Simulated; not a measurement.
**Run report: CH$_{8}$GaNSi, single-point calculation**

CH$_{8}$GaNSi, SMILES C[N]([SiH3])[GaH2], computed with RKS SVWN5/6-31G*.

The geometry comes from this level: PBE0-D4/def2-TZVP. Figures and captions count atoms from 1; the log counts them from 0 in places.

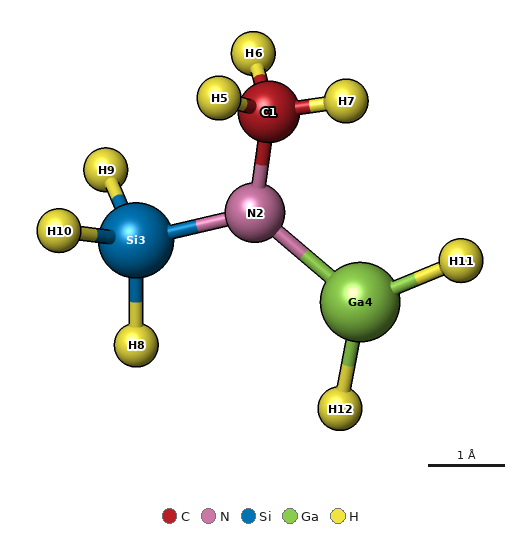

Fig. 1: The structure (ball-and-stick view, seen at a tilt; atoms are numbered from 1 in the order of the input). Sticks mark near contacts. Bond lengths as drawn: C–H 1.09 to 1.10 Å, C–N 1.46 Å, Ga–H 1.56 Å, Ga–N 1.84 Å, H–Si 1.48 to 1.49 Å and N–Si 1.73 Å.

The input
```yaml
crystal:
  periodic: [false, false, false]
  atoms:
    - {symbol: C, position_ang: [-0.275294, 1.331581, -0.572320]}
    - {symbol: N, position_ang: [-0.068756, -0.036416, -0.111222]}
    - {symbol: Si, position_ang: [0.802824, -0.218404, 1.367512]}
    - {symbol: Ga, position_ang: [-0.717169, -1.451468, -1.085730]}
    - {symbol: H, position_ang: [0.676514, 1.847494, -0.749352]}
    - {symbol: H, position_ang: [-0.838769, 1.924570, 0.158643]}
    - {symbol: H, position_ang: [-0.836349, 1.349563, -1.510184]}
    - {symbol: H, position_ang: [0.909638, -1.666488, 1.676651]}
    - {symbol: H, position_ang: [0.113523, 0.483092, 2.489883]}
    - {symbol: H, position_ang: [2.169237, 0.372833, 1.265697]}
    - {symbol: H, position_ang: [-1.475759, -1.049527, -2.392827]}
    - {symbol: H, position_ang: [-0.459640, -2.886850, -0.536753]}
basis:
  gaussian: {orbitals: "6-31G*"}
hamiltonian: {xc: {name: SVWN5}}
output: {forces: true}
```

Machine: 4 threads of Arm Neoverse V2, 23 GiB of memory available, shared host.

Command:
```bash
dft run in.yaml --threads 4 --pin off --events-out ev --progress --plain --max-ram 10444MiB
```

Log
```
Functional definition: SVWN5
  name "SVWN5"
  cite "Dirac, Proc. Camb. Phil. Soc. 26, 376 (1930) doi:10.1017/S0305004100016108"
  cite "Slater, Phys. Rev. 81, 385 (1951) doi:10.1103/PhysRev.81.385"
  cite "Vosko, Wilk & Nusair, Can. J. Phys. 58, 1200 (1980) doi:10.1139/p80-159"
  exchange = slater_x
  correlation = vwn5_c
1305 factors; their error is unknown
mean field evaluation 1: about -62756.6420 eV, gradient 7.5e1 eV
mean field evaluation 2: about -62683.1146 eV, gradient 1.7e2 eV
mean field evaluation 4: about -62767.6100 eV, gradient 1.8e1 eV
mean field evaluation 8: about -62768.1178 eV, gradient 2.8e-1 eV
mean field evaluation 16: about -62768.0508 eV, gradient 2.1e-3 eV
mean field -62768.05084474 eV, -2306.6833228311 hartree, gradient 7.0e-5 eV, S^2 0.000000; 0 other end points of the search recorded, 0 dependent functions left out
the calculation of the forces begins
reference -62768.05089264 eV, -2306.6833245914 hartree; 33, 33 occupied and 67, 67 virtual orbitals, 1305 factors
Total energy: -62768.05089264 eV, -2306.6833245914 hartree
Atom 0 at    -0.275294     1.331581    -0.572320 Å, force     0.094322    -0.552066     0.203849 eV/Å
Atom 1 at    -0.068756    -0.036416    -0.111222 Å, force    -0.281404     0.016105    -0.473224 eV/Å
Atom 2 at     0.802824    -0.218404     1.367512 Å, force     0.000439    -0.052758     0.002266 eV/Å
Atom 3 at    -0.717169    -1.451468    -1.085730 Å, force     0.098222     0.172063     0.151653 eV/Å
Atom 4 at     0.676514     1.847494    -0.749352 Å, force     0.383140     0.178395    -0.056946 eV/Å
Atom 5 at    -0.838769     1.924570     0.158643 Å, force    -0.216872     0.208551     0.302094 eV/Å
Atom 6 at    -0.836349     1.349563    -1.510184 Å, force    -0.233232    -0.037344    -0.386865 eV/Å
Atom 7 at     0.909638    -1.666488     1.676651 Å, force     0.004727    -0.258831     0.030445 eV/Å
Atom 8 at     0.113523     0.483092     2.489883 Å, force    -0.124049     0.134598     0.192407 eV/Å
Atom 9 at     2.169237     0.372833     1.265697 Å, force     0.238038     0.115778    -0.022150 eV/Å
Atom 10 at    -1.475759    -1.049527    -2.392827 Å, force     0.005093     0.064028     0.003403 eV/Å
Atom 11 at    -0.459640    -2.886850    -0.536753 Å, force     0.031575     0.011480     0.053068 eV/Å
Dipole moment:    -0.031455     0.167023    -0.066917 e Å
```

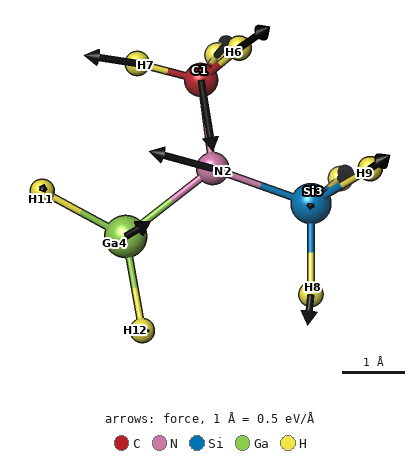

Fig. 2: Forces on the atoms as black arrows (ball-and-stick view, seen at an oblique angle; atoms are numbered from 1 in the order of the input). The largest act on C1 (0.60 eV/Å); N2 (0.55 eV/Å); H7 (0.45 eV/Å); H5, H6 (0.43 eV/Å), among others. The geometry is not a stationary point of this energy.

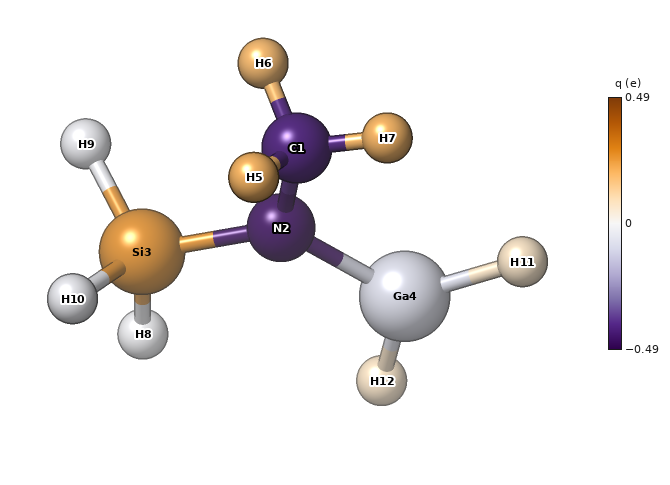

Fig. 3: Mulliken charges, as the colour of each atom (ball-and-stick view, seen at a tilt; atoms are numbered from 1 in the order of the input; Mulliken charges depend strongly on the basis). By element: C −0.41, N −0.46, Si +0.28, Ga −0.09 and H −0.03 to +0.20 e.

Summary

```csv
quantity,value
outcome,converged
total energy,−62768.0509 eV
SCF solution under orbital rotations,stable
largest force (length of the vector),0.596 eV/Å
dipole moment,0.88 D
wall time,0.75 s (CPU time 2.6 s)
peak memory,0.15 GiB
```
